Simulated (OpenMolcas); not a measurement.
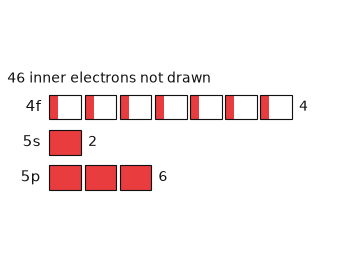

The outer shells of the leading configuration of the lowest level: a box for each of the 2l + 1 orbitals, shaded by the share of the shell that is filled, with the electron count at the right.

**Run report: Nd²⁺, multiconfigurational calculation (part 1 of 2)**

Nd²⁺, among 4 point charges of −2 e at 2.71 Å, tetrahedron (Td), whose field is part of the energies. Computed at this level: state-averaged CASSCF, active space 4 electrons in the shell 4f, basis ANO-RCC-VDZP, DKH2 scalar Hamiltonian, spin-orbit coupling by RASSI with atomic mean-field integrals (OpenMolcas).

### The input
```
&GATEWAY
Coord
1

Nd 0.0 0.0 0.0
Basis=ANO-RCC-VDZP
Group=NoSym
NoMove
AngMom=0.0 0.0 0.0
AMFI
XField
4 Angstrom 0
1.564619 1.564619 1.564619 -2.000000
1.564619 -1.564619 -1.564619 -2.000000
-1.564619 1.564619 -1.564619 -2.000000
-1.564619 -1.564619 1.564619 -2.000000
&SEWARD
&RASSCF
FileOrb=start.orb
Symmetry=1
Spin=5
nActEl=4 0 0
Inactive=27
Ras2=7
CIRoot=35 35 1
SDav=35
CIMx=300
Iter=120 100
PrWF=0.3
OrbListing=Nothing
MaxOrb=0
>>> COPY $Project.JobIph JOB001
&RASSCF
FileOrb=start.orb
Symmetry=1
Spin=3
nActEl=4 0 0
Inactive=27
Ras2=7
CIRoot=162 162 1
SDav=210
CIMx=300
Iter=120 100
PrWF=0.3
OrbListing=Nothing
MaxOrb=0
CIOnly
>>> COPY $Project.JobIph JOB002
&RASSCF
FileOrb=start.orb
Symmetry=1
Spin=1
nActEl=4 0 0
Inactive=27
Ras2=7
CIRoot=162 162 1
SDav=196
CIMx=300
Iter=120 100
PrWF=0.3
OrbListing=Nothing
MaxOrb=0
CIOnly
>>> COPY $Project.JobIph JOB003
&RASSI
NrOfJobIphs=3 33 106 31
1 2 3 4 5 6 7 8 9 10 11 12 13 14 15 16 17 18 19 20 21 22 23 24 25 26 27
28 29 30 31 32 33
1 2 3 4 5 6 7 8 9 10 11 12 13 14 15 16 17 18 19 20 21 22 23 24 25 26 27
28 29 30 31 32 33 34 35 36 37 38 39 40 41 42 43 44 45 46 47 48 49 50 51
52 53 54 55 56 57 58 59 60 61 62 63 64 65 66 67 68 69 70 71 72 73 74 75
76 77 78 79 80 81 82 83 84 85 86 87 88 89 90 91 92 93 94 95 96 97 98 99
100 101 102 103 104 105 106
1 2 3 4 5 6 7 8 9 10 11 12 13 14 15 16 17 18 19 20 21 22 23 24 25 26 27
28 29 30 31
IphNames
JOB001
JOB002
JOB003
EJob
SpinOrbit
DIPRint=1.0
SOCoupling=1000.0
Subsets=2
Property=9
'ANGMOM' 1 'ANGMOM' 2 'ANGMOM' 3 'MLTPL  1' 1 'MLTPL  1' 2 'MLTPL  1' 3
'AMFI' 1 'AMFI' 2 'AMFI' 3
SOProperty=3
'ANGMOM' 1 'ANGMOM' 2 'ANGMOM' 3
```

The file start.orb holds starting orbitals from an earlier step. A driver script formed the levels outside the program, from RASSI's spin-orbit matrix and the active-space energies, averaged over the components of each term or state.

Command:
```bash
OMP_NUM_THREADS=1 MOLCAS_MEM=2252 MOLCAS_PROJECT=a pymolcas a.inp > a.log  # once for each step of the input, in one work folder
```

### The program's output (extracts)
```
--- SEWARD ---
Basis set label: ND.ANO-RCC...7S6P4D2F1G.

      Electronic valence basis set:
      ------------------
      Associated Effective Charge  60.000000 au
      Associated Actual Charge     60.000000 au
      Nuclear Model: Point charge

      Shell  nPrim  nBasis  Cartesian Spherical Contaminant
         s      25       7        X
         p      22       6        X
         d      15       4                 X
         f      11       2                 X
         g       4       1                 X
                  Relativistic Douglas-Kroll-Hess integrals:
                    - DKH order of Hamiltonian: 2
                    - DKH order of Properties : 0
                  Atomic mean-field integrals
--- RASSCF ---
Wave function specifications:
      -----------------------------

      Number of closed shell electrons          54
      Number of electrons in active shells       4
      Max number of holes in RAS1 space          0
      Max nr of electrons in RAS3 space          0
      Number of inactive orbitals               27
      Number of active orbitals                  7
      Number of secondary orbitals              34
      Spin quantum number                      2.0
      State symmetry                             1
Orbital specifications:
      -----------------------

      Symmetry species                           1
                                                 a
      Frozen orbitals                            0
      Inactive orbitals                         27
      Active orbitals                            7
      RAS1 orbitals                              0
      RAS2 orbitals                              7
      RAS3 orbitals                              0
      Secondary orbitals                        34
      Deleted orbitals                           0
      Number of basis functions                 68
      Number of CSFs                            35
      Number of root(s) required                35
      Iter CI   SX   CI       RASSCF       Energy    max ROT     max BLB   max BLB  Level Ln srch  Step   QN
          iter iter root      energy       change     param      element    value   shift minimum  type update
 Nr of preliminary CI iterations:   1
      Total energies have been shifted. Add                -9000.00 au
        1   1   10    0  -618.52253822    0.00E+00  -3.26E-02   26  46 1  4.44E-02*  0.86   0.00    SX    NO
        2   1    9    0  -618.53563945   -1.31E-02* -1.74E-02   25  44 1  2.76E-02*  0.77   0.00    SX    NO
        3   1    9    0  -618.53792161   -2.28E-03* -1.37E-02   25  44 1  1.66E-02*  0.79   0.00    SX    NO
        4   1    9    0  -618.53865741   -7.36E-04* -8.98E-03   25  44 1  1.01E-02*  0.78   0.00    SX    NO
        5   1    8    0  -618.53898635   -3.29E-04* -1.28E-02   25  44 1  6.16E-03*  0.78   2.50    LS   YES
        6   1    9    0  -618.53923886   -2.53E-04* -1.24E-02   21  50 1  3.78E-03*  0.78   1.50    QN   YES
        7   1    8    0  -618.53936443   -1.26E-04*  6.43E-03   27  43 1 -2.86E-03*  0.77   1.18    QN   YES
        8   1    8    0  -618.53940490   -4.05E-05*  8.23E-03   27  43 1 -2.67E-03*  0.77   2.32    LS   YES
        9   1    8    0  -618.53942429   -1.94E-05* -3.49E-03   27  43 1 -2.42E-03*  0.77   1.03    QN   YES
       10   1    7    0  -618.53943950   -1.52E-05* -2.09E-03   27  43 1 -7.37E-04*  0.77   1.60    LS   YES
       11   1    7    0  -618.53944200   -2.50E-06* -7.70E-04   24  35 1  6.93E-04*  0.77   1.01    QN   YES
       12   1    7    0  -618.53944349   -1.49E-06* -8.75E-04   24  35 1  2.82E-04*  0.77   2.14    LS   YES
       13   1    6    0  -618.53944408   -5.90E-07* -3.40E-04   24  35 1 -1.85E-04*  0.77   1.00    QN   YES
       14   1    6    0  -618.53944425   -1.65E-07* -4.06E-04   24  35 1 -1.10E-04*  0.77   2.19    LS   YES
       15   1    6    0  -618.53944432   -6.96E-08* -1.31E-04   23  52 1 -7.36E-05   0.77   1.00    QN   YES
       16   1    5    0  -618.53944433   -1.63E-08* -4.28E-05   26  38 1 -2.57E-05   0.77   1.37    QN   YES
       17   1    4    0  -618.53944433   -2.43E-09  -6.44E-06   26  38 1 -7.44E-06   0.77   1.13    QN   YES
      Convergence after 17 iterations
       18   1    4    0  -618.53944434   -1.51E-10  -6.44E-06   26  38 1 -2.06E-06   0.77   1.13    QN   YES
      Natural orbitals and occupation numbers for root  1
      sym 1:   0.156092   1.000000   0.843908   0.843908   0.843908   0.156092   0.156092
      Natural orbitals and occupation numbers for root  2
      sym 1:   0.159552   0.846544   0.858288   0.702335   0.688668   0.308858   0.435755
      Natural orbitals and occupation numbers for root  3
      sym 1:   0.883125   0.197785   0.297232   0.823501   0.698458   0.764750   0.335147
::    RASSCF root number  1 Total energy:  -9618.60015405
::    RASSCF root number  2 Total energy:  -9618.60003726
::    RASSCF root number  3 Total energy:  -9618.60003726
::    RASSCF root number  4 Total energy:  -9618.60003726
::    RASSCF root number  5 Total energy:  -9618.59995547
::    RASSCF root number  6 Total energy:  -9618.59995547
::    RASSCF root number  7 Total energy:  -9618.59929633
::    RASSCF root number  8 Total energy:  -9618.59929633
::    RASSCF root number  9 Total energy:  -9618.59929633
::    RASSCF root number 10 Total energy:  -9618.59926585
::    RASSCF root number 11 Total energy:  -9618.59926585
::    RASSCF root number 12 Total energy:  -9618.59926585
::    RASSCF root number 13 Total energy:  -9618.59919435
::    RASSCF root number 14 Total energy:  -9618.53976176
::    RASSCF root number 15 Total energy:  -9618.53976176
::    RASSCF root number 16 Total energy:  -9618.53976176
::    RASSCF root number 17 Total energy:  -9618.53946557
::    RASSCF root number 18 Total energy:  -9618.53933094
::    RASSCF root number 19 Total energy:  -9618.53933094
::    RASSCF root number 20 Total energy:  -9618.53933094
::    RASSCF root number 21 Total energy:  -9618.53886154
::    RASSCF root number 22 Total energy:  -9618.50602143
::    RASSCF root number 23 Total energy:  -9618.50602143
::    RASSCF root number 24 Total energy:  -9618.50602143
::    RASSCF root number 25 Total energy:  -9618.50499025
::    RASSCF root number 26 Total energy:  -9618.50499025
::    RASSCF root number 27 Total energy:  -9618.50452568
::    RASSCF root number 28 Total energy:  -9618.50452568
::    RASSCF root number 29 Total energy:  -9618.50452568
::    RASSCF root number 30 Total energy:  -9618.50383189
--- RASSCF ---
Wave function specifications:
      -----------------------------

      Number of closed shell electrons          54
      Number of electrons in active shells       4
      Max number of holes in RAS1 space          0
      Max nr of electrons in RAS3 space          0
      Number of inactive orbitals               27
      Number of active orbitals                  7
      Number of secondary orbitals              34
      Spin quantum number                      1.0
      State symmetry                             1
Orbital specifications:
      -----------------------

      Symmetry species                           1
                                                 a
      Frozen orbitals                            0
      Inactive orbitals                         27
      Active orbitals                            7
      RAS1 orbitals                              0
      RAS2 orbitals                              7
      RAS3 orbitals                              0
      Secondary orbitals                        34
      Deleted orbitals                           0
      Number of basis functions                 68
      Number of CSFs                           210
      Number of root(s) required               162
      Iter CI   SX   CI       RASSCF       Energy    max ROT     max BLB   max BLB  Level Ln srch  Step   QN
          iter iter root      energy       change     param      element    value   shift minimum  type update
 Nr of preliminary CI iterations:   1
        1   1    0    0 -9618.45791871    0.00E+00   0.00E+00   31  56 1 -7.22E-03*  0.00   0.00    SX    NO
      Natural orbitals and occupation numbers for root  1
      sym 1:   0.600004   0.521418   0.559524   0.559524   0.559524   0.600004   0.600004
      Natural orbitals and occupation numbers for root  2
      sym 1:   0.587264   0.543868   0.598094   0.598047   0.528251   0.587232   0.557244
      Natural orbitals and occupation numbers for root  3
      sym 1:   0.557791   0.542497   0.529598   0.596784   0.598818   0.587911   0.586601
::    RASSCF root number  1 Total energy:  -9618.52864704
::    RASSCF root number  2 Total energy:  -9618.52847289
::    RASSCF root number  3 Total energy:  -9618.52847289
::    RASSCF root number  4 Total energy:  -9618.52847289
::    RASSCF root number  5 Total energy:  -9618.52828750
::    RASSCF root number  6 Total energy:  -9618.52828750
::    RASSCF root number  7 Total energy:  -9618.52828750
::    RASSCF root number  8 Total energy:  -9618.52809427
::    RASSCF root number  9 Total energy:  -9618.52809427
::    RASSCF root number 10 Total energy:  -9618.52806964
::    RASSCF root number 11 Total energy:  -9618.52806964
::    RASSCF root number 12 Total energy:  -9618.52806964
::    RASSCF root number 13 Total energy:  -9618.52770072
::    RASSCF root number 14 Total energy:  -9618.52770072
::    RASSCF root number 15 Total energy:  -9618.52770072
::    RASSCF root number 16 Total energy:  -9618.50883152
::    RASSCF root number 17 Total energy:  -9618.50883152
::    RASSCF root number 18 Total energy:  -9618.50883152
::    RASSCF root number 19 Total energy:  -9618.50860278
::    RASSCF root number 20 Total energy:  -9618.50860278
::    RASSCF root number 21 Total energy:  -9618.50860278
::    RASSCF root number 22 Total energy:  -9618.50782398
::    RASSCF root number 23 Total energy:  -9618.50782398
::    RASSCF root number 24 Total energy:  -9618.50758704
::    RASSCF root number 25 Total energy:  -9618.50758704
::    RASSCF root number 26 Total energy:  -9618.50758704
::    RASSCF root number 27 Total energy:  -9618.50091875
::    RASSCF root number 28 Total energy:  -9618.50077912
::    RASSCF root number 29 Total energy:  -9618.50077912
::    RASSCF root number 30 Total energy:  -9618.50077912
--- RASSCF ---
Wave function specifications:
      -----------------------------

      Number of closed shell electrons          54
      Number of electrons in active shells       4
      Max number of holes in RAS1 space          0
      Max nr of electrons in RAS3 space          0
      Number of inactive orbitals               27
      Number of active orbitals                  7
      Number of secondary orbitals              34
      Spin quantum number                      0.0
      State symmetry                             1
Orbital specifications:
      -----------------------

      Symmetry species                           1
                                                 a
      Frozen orbitals                            0
      Inactive orbitals                         27
      Active orbitals                            7
      RAS1 orbitals                              0
      RAS2 orbitals                              7
      RAS3 orbitals                              0
      Secondary orbitals                        34
      Deleted orbitals                           0
      Number of basis functions                 68
      Number of CSFs                           196
      Number of root(s) required               162
      Iter CI   SX   CI       RASSCF       Energy    max ROT     max BLB   max BLB  Level Ln srch  Step   QN
          iter iter root      energy       change     param      element    value   shift minimum  type update
 Nr of preliminary CI iterations:   1
        1   1    0    0 -9618.39739781    0.00E+00   0.00E+00   31  56 1 -1.23E-02*  0.00   0.00    SX    NO
      Natural orbitals and occupation numbers for root  1
      sym 1:   0.280525   0.881866   0.692163   0.740109   0.739933   0.331199   0.334204
      Natural orbitals and occupation numbers for root  2
      sym 1:   0.739999   0.881866   0.333727   0.740117   0.692130   0.281099   0.331062
      Natural orbitals and occupation numbers for root  3
      sym 1:   0.332321   0.881865   0.740106   0.692053   0.740182   0.282483   0.330990
::    RASSCF root number  1 Total energy:  -9618.48506257
::    RASSCF root number  2 Total energy:  -9618.48506257
::    RASSCF root number  3 Total energy:  -9618.48506257
::    RASSCF root number  4 Total energy:  -9618.48472553
::    RASSCF root number  5 Total energy:  -9618.48472553
::    RASSCF root number  6 Total energy:  -9618.48460815
::    RASSCF root number  7 Total energy:  -9618.48460815
::    RASSCF root number  8 Total energy:  -9618.48460815
::    RASSCF root number  9 Total energy:  -9618.48449987
::    RASSCF root number 10 Total energy:  -9618.48423678
::    RASSCF root number 11 Total energy:  -9618.48423678
::    RASSCF root number 12 Total energy:  -9618.48423678
::    RASSCF root number 13 Total energy:  -9618.48375999
::    RASSCF root number 14 Total energy:  -9618.48375999
::    RASSCF root number 15 Total energy:  -9618.48375999
::    RASSCF root number 16 Total energy:  -9618.48375264
::    RASSCF root number 17 Total energy:  -9618.48375264
::    RASSCF root number 18 Total energy:  -9618.47117502
::    RASSCF root number 19 Total energy:  -9618.47117502
::    RASSCF root number 20 Total energy:  -9618.47115084
::    RASSCF root number 21 Total energy:  -9618.47115084
::    RASSCF root number 22 Total energy:  -9618.47115084
::    RASSCF root number 23 Total energy:  -9618.46268629
::    RASSCF root number 24 Total energy:  -9618.46182119
::    RASSCF root number 25 Total energy:  -9618.46182119
::    RASSCF root number 26 Total energy:  -9618.46182119
::    RASSCF root number 27 Total energy:  -9618.46113475
::    RASSCF root number 28 Total energy:  -9618.46113475
::    RASSCF root number 29 Total energy:  -9618.46018623
::    RASSCF root number 30 Total energy:  -9618.46018623
```

(Continued in part 2.) Outcome of the run: converged.

Run time: the OpenMolcas run behind this took 78 s (wall time) on one thread (processor not recorded).
